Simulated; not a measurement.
## One crystal, many levels of theory: SnS2 (I-42d)

Wanted: a ladder of band gaps for SnS2 (I-42d), from density functionals to G0W0.

Calculated with an electronic-structure code; density functionals, hybrids and G0W0, plane waves, PAW.

## 1. The starting structure

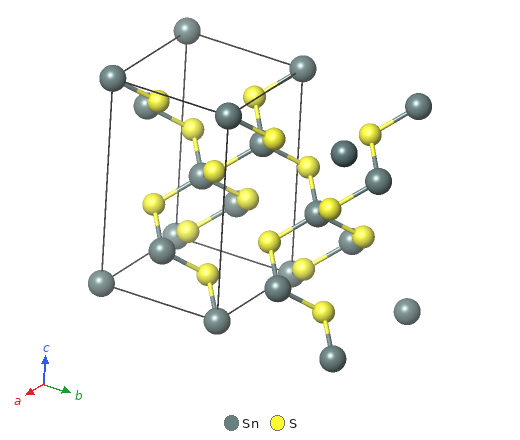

Start, viewed from a free direction; tin teal, sulfur yellow. 1×2×1 cells are drawn. This picture shows the conventional cell, with its axes. Bonds to atoms that aren't drawn are left out. Some periodic images of atoms are drawn too.

The cell and positions are those that the Materials Project relaxed with its own functionals (PBE, PBE+U or r2SCAN), kept fixed. This is not the form that SnS2 usually takes at ambient conditions.

The logs state that the PAW files were generated under PBE.

## 2. LDA on the 6×6×6 mesh

Levels along a band path and on the mesh show where this functional puts the band edges.

This step: DFT, LDA, plane waves, PAW; PAW set soft_1.

File input.yaml:

```yaml
crystal:
  lattice:
    - [-2.9632485248, 2.9632485248, 4.9111193577]
    - [2.9632485248, -2.9632485248, 4.9111193577]
    - [2.9632485248, 2.9632485248, -4.9111193577]
  atoms:
    - { symbol: Sn, position: [0.75, 0.25, 0.5] }
    - { symbol: Sn, position: [0.0, 0.0, 0.0] }
    - { symbol: S, position: [0.875, 0.880262, 0.505262] }
    - { symbol: S, position: [0.119738, 0.625, 0.994738] }
    - { symbol: S, position: [0.375, 0.369738, 0.494738] }
    - { symbol: S, position: [0.630262, 0.125, 0.005262] }
kpoints:
  mp_grid: { grid: [6, 6, 6] }
  band_path:
    path:
      - [[0.0, 0.0, 0.0], [0.0, 0.0, 0.5], [0.25, 0.25, 0.25], [0.0, 0.5, 0.0], [0.0, 0.0, 0.0], [0.5, 0.5, -0.5], [0.34101546, 0.65898454, -0.34101546]]
      - [[-0.34101546, 0.34101546, 0.34101546], [0.0, 0.0, 0.0]]
      - [[0.0, 0.0, 0.5], [-0.18203093, 0.18203093, 0.5]]
      - [[0.5, 0.5, -0.18203093], [0.5, 0.5, -0.5]]
    npoints: 10
hamiltonian:
  xc: lda
  pseudopotentials: { kind: paw, paw: { folder: soft_1 }, xc_functional: pbe }
scf:
  occupations: { method: fermi_dirac, width: 0.02 }
  n_extra_bands: 6
output:
  eigenvalues: true
  write_density: true
  write_potential: true
  elf: true
  volumetric_format: npy
```

The run is started by

```console
$ dft run input.yaml --threads 2 --pin off --max-ram 73728MiB --backend cuda --events-out ev --progress --plain --runs-dir out --devices 1 --max-vram 13GiB
```

Numbers of over 12 decimals in the logs are rounded to 6 here.

Log:

```text
scf.n_extra_bands = 6 over 26 filled bands (N_el = 52.0): the run solves 32 bands
GPUs: using 1 of 1 available (devices: 1).
Engine: dft, x86_64-unknown-linux-gnu
Pseudopotentials: kind: paw
Pseudopotential: Sn, paw, valence charge 14, recommended cutoff 420 eV (normal), soft_1/Sn.paw
Pseudopotential: S, paw, valence charge 6, recommended cutoff 420 eV (normal), soft_1/S.paw
Functional definition: SPW92
  exchange = slater_x
  correlation = pw_c
device memory: the entry about to start is reckoned to put 2.5 GiB on a device that reports 43.2 GiB free (of which the cap on the GPU budget leaves the run 13.0 GiB)
GPU FFT provider: cuFFT
GPU libraries: cuBLAS 13.8.2, cuFFT 12.4.0, cuSOLVER 12.3.4
Crystal: 6 atoms, lattice volume = 172.495 Å³
Basis set: ecut = 420 eV, 3365 PW (Γ)
Bands: 32, of which v1, the nominal top of the filled ones, is band 26 counted from 1 (25 counted from 0)
Symmetry: 8 space group operations
Space group: I-42d (ITA 122), of the structure as read, at distance tolerance 5.6e-5 Å
k-points: 30 of 216 (time reversal used)
Non-local potential: Sn, projectors of the file, l = 0: 2, l = 1: 2, l = 2: 2, l = 3: 1
Non-local potential: S, projectors of the file, l = 0: 2, l = 1: 2, l = 2: 1
PAW form: soft (Blöchl's): semilocal exchange-correlation on the pseudo side does not see the compensation charge
PAW frozen core: Sn, regenerated for the run's functional, and the local potential with it (the file was generated under x = pbe(κ = 0.804, μ = 0.219515), c = pbe(β = 0.066725))
PAW frozen core: S, regenerated for the run's functional, and the local potential with it (the file was generated under x = pbe(κ = 0.804, μ = 0.219515), c = pbe(β = 0.066725))
PAW one-centre angular grid: Sn, 590 points (default); XC on 64 Gauss nodes
PAW one-centre angular grid: S, 110 points (default); XC on 64 Gauss nodes
Initial density: superposition of atomic densities (chi_scale 0.1, normalization cell, long waves kept (reshape's long-wave potential 0.02 eV rms))
Initial wavefunctions: pseudopotential atomic-orbital guess
GPU buffer pool allocated for 91125 grid points (all kernels)
GPU transforms: local potential and band sums: pruned to the plane-wave sphere, on 45×45×45
Functional: x = slater, c = lda
SCF iter   1: F=—  HF=-15239.301689 eV  |F-HF|=—  |Δ(HF+E_count)|=         —  Δρ=2.85e-2  dr2=1.44e0  ethr=3.10e-3  ⟨swp⟩=9.8  Hψ=5290  notcnv=0
preconditioner: auto → Resta (q_TF=auto, 2.234 Å⁻¹)  ε∞=4.2  [insulator: Δε(μ)=1.842 eV  Ē_g=8.949 eV  σ=0.020 eV  W_gap=1.00  n_scr=34 (ndim 8)  ℏωp=16.0 eV  f_vac=0.012  D(μ)=0.00/eV (n_scr^D=0)  ε∞_Penn≈4.2]
SCF iter   2: F=—  HF=-15238.913429 eV  |F-HF|=—  |Δ(HF+E_count)|=   3.88e-1  Δρ=1.51e-2  dr2=3.84e-1  ethr=2.78e-3  ⟨swp⟩=2.0  Hψ=1249  notcnv=0  defer=16
SCF iter   3: F=—  HF=-15238.807024 eV  |F-HF|=—  |Δ(HF+E_count)|=   1.06e-1  Δρ=2.33e-3  dr2=1.25e-2  ethr=7.39e-4  ⟨swp⟩=2.6  Hψ=1380  notcnv=0  defer=60
SCF iter   4: F=—  HF=-15238.806546 eV  |F-HF|=—  |Δ(HF+E_count)|=   4.78e-4  Δρ=7.33e-4  dr2=1.11e-3  ethr=2.41e-5  ⟨swp⟩=2.3  Hψ=1501  notcnv=0  defer=60
SCF iter   5: F=—  HF=-15238.806913 eV  |F-HF|=—  |Δ(HF+E_count)|=   3.67e-4  Δρ=2.55e-4  dr2=1.04e-4  ethr=2.13e-6  ⟨swp⟩=2.4  Hψ=1586  notcnv=0  defer=60
SCF iter   6: F=—  HF=-15238.806944 eV  |F-HF|=—  |Δ(HF+E_count)|=   3.06e-5  Δρ=7.33e-5  dr2=1.25e-5  ethr=2.00e-7  ⟨swp⟩=2.0  Hψ=1607  notcnv=0  defer=60
SCF iter   7: F=—  HF=-15238.806997 eV  |F-HF|=—  |Δ(HF+E_count)|=   5.35e-5  Δρ=1.70e-5  dr2=6.74e-7  ethr=2.41e-8  ⟨swp⟩=2.0  Hψ=1702  notcnv=0  defer=60
SCF iter   8: F=-15238.806998 eV  HF=-15238.806998 eV  |F-HF|=8.11e-9  |Δ(HF+E_count)|=   2.38e-7  Δρ=4.10e-6  dr2=3.22e-8  ethr=1.92e-10  ⟨swp⟩=11.4  Hψ=4010  notcnv=0
SCF 1 converged in 8 iterations: F = -15238.806998 eV  dr2 = 3.22e-8
[...]
device memory: the entry about to start is reckoned to put 1.9 GiB on a device that reports 40.9 GiB free (of which the cap on the GPU budget leaves the run 13.0 GiB)
NSCF: frozen V_eff on 94 k-points
SCF converged after 8 iterations
Free energy (F): -15238.806998 eV
Harris-Foulkes:  -15238.806998 eV  (|F-HF|=8.11e-9)
Internal energy: -15238.806998 eV  (E = F + TS)
E sigma→0 (E₀):  -15238.806998 eV
Fermi energy:    4.407809 eV
--- Per-component energies (eV) ---
  E_band       = -387.632148
  E_kinetic    = 756.807269
  E_local      = -3917.704544  (includes V_loc(G=0)·N_el)
  E_nonlocal   = 442.927805
  E_hartree    = 1757.694659
  E_xc         = -597.799642
  E_vxc        = -487.825831  (∫ρ·V_xc dr)
  E_paw        = -10761.955119  (= ΣΔE_a)
  E_vpaw       = -697.229287  (= ΣTr[D̂ρ^β])
  E_aug_tail   = 0.000562  (compensation charges beyond the density's cutoff)
  E_ewald      = -2920.240559
  E_core_change = 1.462573  (= ΣΔE_core)
  E_smearing   = -0.000000  (= −TS)
  E_closure    = -0.000000  (closes the sum)
  Σ components = -15238.806998   (vs F -15238.806998, Δ=0.00e0)
--- Band table (eV; the first three rows and the last of 30) ---
  k-point 0: bands = [... 22 lower, 2.1498, 3.2845, 3.2845, 3.5498, 5.2631, 6.4727, 6.7025, 8.6521, ... 2 higher]
  k-point 1: bands = [... 22 lower, 2.3395, 2.8861, 3.2471, 3.3331, 5.7540, 6.5156, 7.1337, 8.3873, ... 2 higher]
  k-point 2: bands = [... 22 lower, 2.7066, 2.9044, 3.1253, 3.2751, 6.0385, 6.3088, 7.5892, 8.1974, ... 2 higher]
  k-point 29: bands = [... 22 lower, 2.0805, 2.0805, 3.1744, 3.1744, 6.0710, 6.0710, 6.8145, 6.8145, ... 2 higher]
```

It took 12 s on 1 × NVIDIA H100 80GB HBM3 (shared by 6 runs) with 2 threads of AMD EPYC 7R13 (Zen 3), shared host; peak memory 0.94 GiB; 13 s of CPU time.

In the SCF lines HF is the Harris–Foulkes energy and dr2 the Hartree energy of the density residual, in eV; the loop may stop once dr2 is under the threshold and the program's other checks hold. Hψ counts applications of the Hamiltonian.

This step gave:

| Quantity | Value |
| --- | --- |
| filled bands | 26 |
| gap | 1.713 eV |
| valence top at | Γ |
| conduction bottom at | Γ |
| least direct gap | 1.713 eV |

Over mesh and path the gap is 1.713 eV, direct, at k = Γ.

## 3. LDA+SOC on the 6×6×6 mesh

This run has two-component orbitals with spin-orbit coupling.

This step: DFT, LDA with spin-orbit coupling, plane waves, PAW; PAW set soft_1.

File input.yaml:

```yaml
crystal:
  lattice:
    - [-2.9632485248, 2.9632485248, 4.9111193577]
    - [2.9632485248, -2.9632485248, 4.9111193577]
    - [2.9632485248, 2.9632485248, -4.9111193577]
  atoms:
    - { symbol: Sn, position: [0.75, 0.25, 0.5] }
    - { symbol: Sn, position: [0.0, 0.0, 0.0] }
    - { symbol: S, position: [0.875, 0.880262, 0.505262] }
    - { symbol: S, position: [0.119738, 0.625, 0.994738] }
    - { symbol: S, position: [0.375, 0.369738, 0.494738] }
    - { symbol: S, position: [0.630262, 0.125, 0.005262] }
kpoints:
  mp_grid: { grid: [6, 6, 6] }
  band_path:
    path:
      - [0.0, 0.0, 0.0]
      - [0.0, 0.0, 0.5]
      - [0.25, 0.25, 0.25]
      - [0.0, 0.5, 0.0]
      - [0.5, 0.5, -0.5]
      - [0.34101546, 0.65898454, -0.34101546]
      - [-0.34101546, 0.34101546, 0.34101546]
      - [-0.18203093, 0.18203093, 0.5]
    npoints: 1
hamiltonian:
  xc: lda
  pseudopotentials: { kind: paw_fr, paw: { folder: soft_1 }, xc_functional: pbe }
scf:
  occupations: { method: fixed }
  n_extra_bands: 12
magnetization:
  noncollinear: true
  spin_orbit: true
output:
  eigenvalues: true
```

Log:

```text
[...]
GPUs: using 1 of 1 available (devices: 1).
[...]
non-collinear run that drives no moment, with spin-orbit: no starting moment large enough to seed its density (crystal.atoms[].spin), no starting occupations that ask for one, no magnetisation constraint and no magnetic field, so the semilocal B_xc is pinned to zero
[...]
GPU FFT provider: cuFFT
GPU libraries: cuBLAS 13.8.2, cuFFT 12.4.0, cuSOLVER 12.3.4
Crystal: 6 atoms, lattice volume = 172.495 Å³
Basis set: ecut = 420 eV, 3365 PW (Γ)
Bands: 64, of which v1, the nominal top of the filled ones, is band 52 counted from 1 (51 counted from 0)
Symmetry: 8 space group operations + 8 with time reversal
[...]
k-points: 30 of 216 (time reversal used)
Projection manifold: j_resolved (fully-relativistic pseudo-atomic orbitals)
[...]
GPU buffer pool allocated for 91125 grid points (all kernels)
[...]
site 0: m = (+0.0000, +0.0000, +0.0000) μB, |m| = 0.0000 μB  (R = 0.99 Å)
  site 1: m = (+0.0000, +0.0000, +0.0000) μB, |m| = 0.0000 μB  (R = 0.99 Å)
  site 2: m = (+0.0000, +0.0000, +0.0000) μB, |m| = 0.0000 μB  (R = 0.99 Å)
  site 3: m = (+0.0000, +0.0000, +0.0000) μB, |m| = 0.0000 μB  (R = 0.99 Å)
  site 4: m = (+0.0000, +0.0000, +0.0000) μB, |m| = 0.0000 μB  (R = 0.99 Å)
  site 5: m = (+0.0000, +0.0000, +0.0000) μB, |m| = 0.0000 μB  (R = 0.99 Å)
Free energy (F): -15242.931062 eV
[...]
Internal energy: -15242.931062 eV  (E = F + TS)
E sigma→0 (E₀):  -15242.931062 eV
Fermi energy:    3.551801 eV
[...]
--- Band table (eV; the first three rows and the last of 30) ---
  k-point 0: bands = [... 48 lower, 3.3064, 3.3064, 3.5518, 3.5518, 5.2638, 5.2638, 6.4745, 6.4745, ... 8 higher]
  k-point 1: bands = [... 48 lower, 3.2380, 3.2452, 3.3246, 3.3469, 5.7533, 5.7555, 6.5073, 6.5243, ... 8 higher]
  k-point 2: bands = [... 48 lower, 3.1201, 3.1258, 3.2718, 3.2755, 6.0257, 6.0523, 6.2986, 6.3192, ... 8 higher]
  k-point 29: bands = [... 48 lower, 3.1722, 3.1722, 3.1722, 3.1722, 6.0739, 6.0739, 6.0739, 6.0739, ... 8 higher]
[key lines of the parts left out:]
SCF converged after 8 iterations
Magnetization: |M| = 0.0000 μB,  M = (+0.0000, +0.0000, +0.0000) μB
```

Wall time 8 s (1 × NVIDIA H100 80GB HBM3 (shared by 6 runs) with 2 threads); peak memory 0.94 GiB.

Numbers from this step:

```
gap                  : 1.712 eV
valence top at       : Γ
conduction bottom at : Γ
least direct gap     : 1.712 eV
```

Over mesh and listed points the gap is 1.712 eV, direct, at k = Γ. LDA+SOC against LDA: 1.712 − 1.713 = −0.001 eV, with the same mesh, set of files (read in its fully relativistic form for the spin-orbit run) and cutoff, and both edges at the same k points. The spin-orbit run sees mesh and listed points alone, so its gap is an upper bound: the coupling can move an edge off these points, the more so as this crystal has no centre of inversion, and the change over the zone, its sign included where it is small, is not known.

## 4. HSE06 on the 4×4×4 mesh

HSE06 mixes in a quarter of exact exchange at short range.

This step: DFT, HSE06, plane waves, PAW; PAW set soft_1.

input.yaml, as its differences from that of step 3:

```diff
@@ -13,3 +13,3 @@
 kpoints:
-  mp_grid: { grid: [6, 6, 6] }
+  mp_grid: { grid: [4, 4, 4] }
   band_path:
@@ -26,10 +26,7 @@
 hamiltonian:
-  xc: lda
-  pseudopotentials: { kind: paw_fr, paw: { folder: soft_1 }, xc_functional: pbe }
+  xc: hse06
+  pseudopotentials: { kind: paw, paw: { folder: soft_1 } }
 scf:
   occupations: { method: fixed }
-  n_extra_bands: 12
-magnetization:
-  noncollinear: true
-  spin_orbit: true
+  n_extra_bands: 6
 output:
```

Log:

```text
[...]
GPUs: using 1 of 1 available (devices: 1).
[...]
davidson cushion auto → on  (no smearing: the cushion is to keep the highest requested band from converging to the state above it; pin scf.eigensolver.cushion to override)
[...]
GPU FFT provider: cuFFT
GPU libraries: cuBLAS 13.8.2, cuFFT 12.4.0, cuSOLVER 12.3.4
Crystal: 6 atoms, lattice volume = 172.495 Å³
Basis set: ecut = 420 eV, 3365 PW (Γ)
[...]
E sigma→0 (E₀):  -15669.185433 eV
Fermi energy:    3.079484 eV
[...]
--- Band table (eV; the first three rows and the last of 13) ---
  k-point 0: bands = [... 22 lower, 1.6010, 2.8334, 2.8334, 3.0795, 6.0464, 7.2929, 7.4191, 9.5012, ... 2 higher]
  k-point 1: bands = [... 22 lower, 1.9544, 2.4049, 2.6266, 2.7436, 6.7656, 7.2751, 8.2121, 9.0437, ... 2 higher]
  k-point 2: bands = [... 22 lower, 2.4043, 2.4043, 2.8465, 2.8465, 6.7044, 6.7044, 8.7697, 8.7697, ... 2 higher]
  k-point 12: bands = [... 22 lower, 1.5365, 1.5365, 2.6269, 2.6269, 6.8775, 6.8775, 7.5416, 7.5416, ... 2 higher]
[key lines of the parts left out:]
Free energy (F): -15669.185433 eV
```

It took 41 s on 1 × NVIDIA H100 80GB HBM3 (shared by 6 runs) with 2 threads; peak memory 1.3 GiB.

This step gave:

```
gap                     : 2.967 eV
valence top at          : Γ
conduction bottom at    : Γ
least direct gap        : 2.967 eV
exact-exchange fraction : 0.25
```

Over mesh and listed points the gap is 2.967 eV, direct, at k = Γ. HSE06 against LDA: 2.967 − 1.713 = +1.254 eV. The runs also differ in mesh (6×6×6 and 4×4×4), so how much of this comes from the functional alone is not known.

## 5. PBE0 on the 4×4×4 mesh

PBE0 mixes in a quarter of exact exchange at all distances.

This step: DFT, PBE0, plane waves, PAW; PAW set soft_1.

input.yaml, as its differences from that of step 4:

```diff
@@ -26,3 +26,3 @@
 hamiltonian:
-  xc: hse06
+  xc: pbe0
   pseudopotentials: { kind: paw, paw: { folder: soft_1 } }
```

Log:

```text
[...]
GPUs: using 1 of 1 available (devices: 1).
[...]
GPU FFT provider: cuFFT
GPU libraries: cuBLAS 13.8.2, cuFFT 12.4.0, cuSOLVER 12.3.4
Crystal: 6 atoms, lattice volume = 172.495 Å³
Basis set: ecut = 420 eV, 3365 PW (Γ)
Bands: 32, of which v1, the nominal top of the filled ones, is band 26 counted from 1 (25 counted from 0)
Symmetry: 8 space group operations
[...]
k-points: 13 of 64 (time reversal used)
[...]
E sigma→0 (E₀):  -15668.473076 eV
Fermi energy:    2.710336 eV
[...]
--- Band table (eV; the first three rows and the last of 13) ---
  k-point 0: bands = [... 22 lower, 1.2045, 2.4599, 2.4599, 2.7103, 6.3610, 7.6530, 7.7567, 9.8675, ... 2 higher]
  k-point 1: bands = [... 22 lower, 1.5556, 2.0102, 2.2404, 2.3597, 7.1097, 7.6320, 8.5644, 9.3980, ... 2 higher]
  k-point 2: bands = [... 22 lower, 2.0143, 2.0143, 2.4617, 2.4617, 7.0485, 7.0485, 9.1223, 9.1223, ... 2 higher]
  k-point 12: bands = [... 22 lower, 1.1213, 1.1213, 2.2351, 2.2351, 7.2283, 7.2283, 7.8787, 7.8787, ... 2 higher]
[key lines of the parts left out:]
Free energy (F): -15668.473076 eV
```

Wall time 23 s (1 × NVIDIA H100 80GB HBM3 (shared by 6 runs) with 2 threads); peak memory 1.3 GiB.

This step gave:

| Item | Value |
| --- | --- |
| gap | 3.651 eV |
| valence top at | Γ |
| conduction bottom at | Γ |
| least direct gap | 3.651 eV |
| exact-exchange fraction | 0.25 |

Over mesh and listed points the gap is 3.651 eV, direct, at k = Γ. PBE0 against HSE06: 3.651 − 2.967 = +0.684 eV, with the same mesh, files and cutoff, and both edges at the same k points.

## 6. G0W0@LDA, 4×4×4 mesh, 1025 empty bands, screening to 190 eV, PAW set soft_1 files

G0W0 replaces the xc potential by a self-energy built once from the orbitals of the start. Levels are corrected in the window of bands that the input names, at points of the mesh.

This step: G0W0 on LDA, plane waves, PAW; PAW set soft_1.

File input.yaml:

```yaml
crystal:
  lattice:
    - [-2.9632485248, 2.9632485248, 4.9111193577]
    - [2.9632485248, -2.9632485248, 4.9111193577]
    - [2.9632485248, 2.9632485248, -4.9111193577]
  atoms:
    - { symbol: Sn, position: [0.75, 0.25, 0.5] }
    - { symbol: Sn, position: [0.0, 0.0, 0.0] }
    - { symbol: S, position: [0.875, 0.880262, 0.505262] }
    - { symbol: S, position: [0.119738, 0.625, 0.994738] }
    - { symbol: S, position: [0.375, 0.369738, 0.494738] }
    - { symbol: S, position: [0.630262, 0.125, 0.005262] }
kpoints:
  mp_grid: { grid: [4, 4, 4] }
hamiltonian:
  xc: lda
  pseudopotentials: { kind: paw, paw: { folder: soft_1 }, xc_functional: pbe }
scf:
  occupations: { method: fixed }
gw:
  n_empty_bands: 1025
  ecut_chi: 190.0
  qp_bands: [v2, c2]
  qp_kpoints: band_edges
  screening: { model: contour_deformation }
```

Log:

```text
GPUs: using 1 of 1 available (devices: 1).
[...]
GPU FFT provider: cuFFT
GPU libraries: cuBLAS 13.8.2, cuFFT 12.4.0, cuSOLVER 12.3.4
Crystal: 6 atoms, lattice volume = 172.495 Å³
Basis set: ecut = 420 eV, 3365 PW (Γ)
Bands: 32, of which v1, the nominal top of the filled ones, is band 26 counted from 1 (25 counted from 0)
Symmetry: 8 space group operations
[...]
k-points: 13 of 64 (time reversal used)
[...]
1    28      6.4665   -10.2317    -4.1504   -14.9651  0.7556     7.0562     7.0493  root
[...]
12    25      3.1747   -17.8362     2.4190   -14.5807  0.7163     2.3174     2.3382  root
    12    26      3.1747   -17.8362     2.4190   -14.5807  0.7163     2.3174     2.3382  root
    12    27      6.0712   -10.4315    -4.0622   -15.0910  0.7619     6.6749     6.6685  root
    12    28      6.0712   -10.4315    -4.0622   -15.0910  0.7619     6.6749     6.6685  root
[key lines of the parts left out:]
SCF converged after 8 iterations
Free energy (F): -15238.806307 eV
Fermi energy:    3.550109 eV
```

Run time: 3.4 min. Hardware: 1 × NVIDIA H100 80GB HBM3 (shared by 6 runs) with 2 threads; peak memory 4.2 GiB; 4.8 min of CPU time.

Numbers from this step:

```
bands summed                                    : 1051
RPA ε∞ on this mesh (eigenvalues)               : 5.362, 5.362, 5.838
plane waves in the screening matrix             : 1023
G0W0 gap over the corrected points              : 2.954 eV
k of the valence top                            : 0, 0, 0
k of the conduction bottom                      : 0, 0, 0
starting gap on the mesh                        : 1.713 eV
Z at the valence top                            : 0.7289
Z at the conduction bottom                      : 0.7670
least direct G0W0 gap over the corrected points : 2.954 eV
```

Over all 13 irreducible mesh points the G0W0 gap is 2.954 eV, direct, at k = Γ. The LDA gap of this run on the mesh is 1.713 eV. The two states that bound the G0W0 gap lie that far apart at the start, so the correction of the gap is 2.954 − 1.713 = +1.241 eV.

(Part 1 of 2 ends here.)

[Paths, hosts, dates, memory and timing lines, banners, echoed tables and standing remarks are left out of the program output.]

[Logs are printed without paths, hosts, clocks, repeated set-up lines and the standing remarks that a program may print on its own settings, such as how far it seeks lower states.]

[Runs of the session that timed out or met a known fault of the program may be left out.]

[Cells called generated may have been cut or substituted from an entry of the Crystallography Open Database or the Materials Project.]

[Hosts, paths, dates, database ids (printed as entryN), source tags and the programs' standing remarks are cut or masked in the printed files.]

[Where an RPA ε∞ is given, it is that of the G0W0 mesh and is not shown converged in it. Names of k-points follow the symmetry that the program found, which can be lower than the space group named. Band edges on a path are those of the sampled points; other points can move an edge, and change direct to indirect where valleys lie close.]

[Hybrid gaps are those of their k-mesh and are not shown converged in it.]
